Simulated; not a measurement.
# Magnetic order in a calculation of HfCo₂

HfCo₂, cubic, space group Fd3̄m (No. 227). Collinear spins, PBEsol. Arrows show the moments; their direction in space is only a way to draw them. Other atoms are drawn small. Thin lines mark a cell that repeats in the calculation.

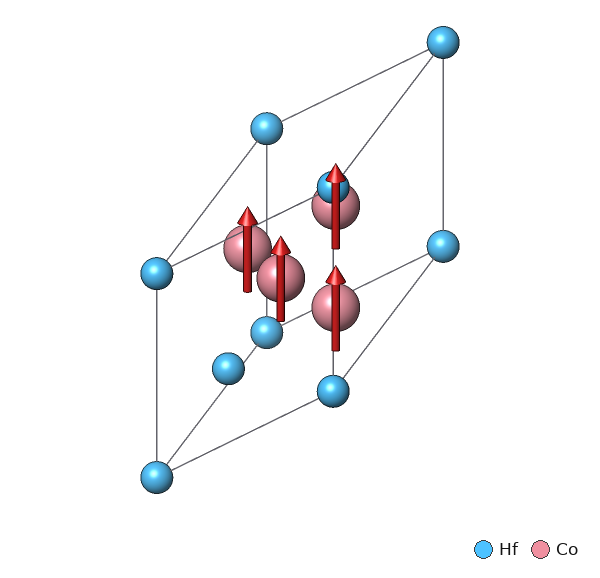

The Co atoms carry 0.66 μB each, as the program attributes them to the atoms. Weaker moments, up to 0.11 μB on Hf, have no arrow. All Co moments point the same way: the order is ferromagnetic. One run doesn't tell whether another order has a lower energy.

Measured cost: 22 s on 4 threads of Arm Neoverse V1, shared host (SCF, PBEsol, spin-polarised, HfCo2, 6 atoms, k-mesh 10×10×10, cutoff 420 eV).
